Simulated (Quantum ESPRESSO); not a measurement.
Consider DyZn (P4/mmm).

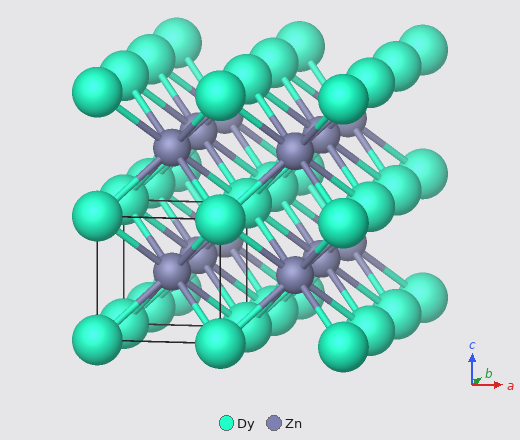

The structure (dysprosium teal, zinc blue). 2×3×2 cells are drawn. Some periodic images of atoms are drawn too.

```cif
data_structure
_symmetry_space_group_name_H-M 'P 1'
_symmetry_Int_Tables_number 1
_cell_length_a 3.5680
_cell_length_b 3.5680
_cell_length_c 3.5450
_cell_angle_alpha 90.000
_cell_angle_beta 90.000
_cell_angle_gamma 90.000
_cell_volume 45.13
loop_
_atom_site_label
_atom_site_type_symbol
_atom_site_fract_x
_atom_site_fract_y
_atom_site_fract_z
_atom_site_occupancy
Dy1 Dy 0.00000 0.00000 0.00000 1
Zn2 Zn 0.50000 0.50000 0.50000 1
```

Absorber: atom 1, with 8 Zn at 3.08 Å, 2 Dy at 3.54 Å and 4 Dy at 3.57 Å (cube and octahedron, as in bcc, site symmetry 4/mmm). Method: Quantum ESPRESSO XSpectra, LDA, excited-electron core hole (neutral cell), 8-atom cell with 6.2 Å between holes, 5×5×5 k points, dipole transitions, Lorentzian half width 2.08 eV (not a setting of the program: the run's 0.4 eV curve was folded afterwards with a further Lorentzian), without spin-orbit coupling.

**Question.** What does the Dy L₃ edge look like?

Main maxima up to 30 eV above the zero (height): 2.5 eV (1.51) and 18.6 eV (0.77). At an L edge the dipole rule selects empty d (and weakly s) states on the absorber, and the strong line at the onset measures the empty part of its d band. 

The Dy L₃ spectrum (energy from the energy zero of the input (xe0, at the border of filled and empty states); intensity scaled to a mean of 1 over the first 20 eV; folded afterwards to Lorentzian half width 2.08 eV; the points at xe0, where the cut of filled states can leave a spike, are interpolated):

| E (eV) | intensity |
| --- | --- |
| -2.0 | 0.46 |
| -0.5 | 0.83 |
| 1.0 | 1.32 |
| 2.5 | 1.51 |
| 4.0 | 1.42 |
| 5.5 | 1.37 |
| 7.0 | 1.21 |
| 8.5 | 1.06 |
| 10.0 | 0.90 |
| 11.5 | 0.76 |
| 13.0 | 0.67 |
| 14.5 | 0.65 |
| 16.0 | 0.68 |
| 17.5 | 0.74 |
| 19.0 | 0.77 |
| 20.5 | 0.73 |
| 22.0 | 0.70 |
| 23.5 | 0.71 |
| 25.0 | 0.72 |
| 26.5 | 0.71 |
| 28.0 | 0.71 |
| 29.5 | 0.70 |
| 31.0 | 0.71 |

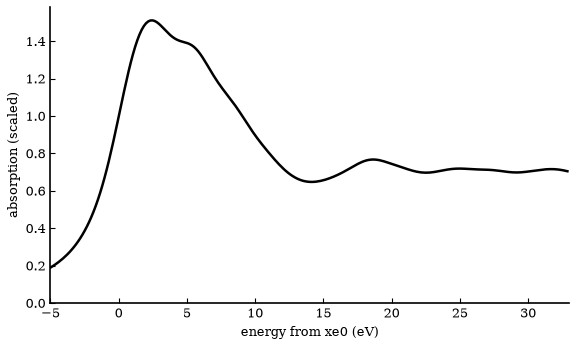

The Dy L₃ edge.

Only the L₃ part is meant: spin–orbit coupling of the core level isn't computed and the L₂ copy isn't added. The run has no spin polarisation, although Dy can carry a moment. Lanthanide 4f electrons are frozen in the core. The holes are only 6.2 Å apart, so the shape is probably not converged with cell size; no larger cell was run here. Lifetime broadening is put in by hand, and intensities beyond about 20 eV depend on it and on the partial waves; weight that the partial waves miss at high energy is lost. The structure is a published determination, not relaxed.

Measured cost of the runs behind these results (LDA, DyZn, cutoff 44 Ry), all on 4 MPI ranks of AMD EPYC 9R45 (Zen 5), shared host:

| program | run | atoms | k-mesh | core hole | wall time |
| --- | --- | --- | --- | --- | --- |
| Quantum ESPRESSO's pw.x | SCF | 2 | 8×8×8 | – | 3.9 s |
| Quantum ESPRESSO's pw.x | SCF | 8 | 5×5×5 | XCH | 20 s |
| Quantum ESPRESSO's xspectra.x | absorption spectrum | 8 | 5×5×5 | XCH | 5.9 min |

Each time is that of one step. Some steps read the files of earlier runs, which need not all be listed here.

[Banner, clock and machine lines of the logs are left out without a mark of their own.]

[Logs are printed without paths, hosts, clocks, repeated set-up lines and the standing remarks that a program may print on its own settings, such as how far it seeks lower states.]

[Hosts, paths, dates, database ids (printed as entryN), source tags and the programs' standing remarks are cut or masked in the printed files.]

[Lists of maxima count a maximum above −3 eV only where it reaches 4 % of the highest in the window and stands out from its surroundings by 2 % of it (1.5 % where it reaches 55 %); shoulders and weaker maxima are passed over, and of the rest the first, up to two pre-edge ones and the few strongest are named.]

[This study's Quantum ESPRESSO runs used version 7.5.]
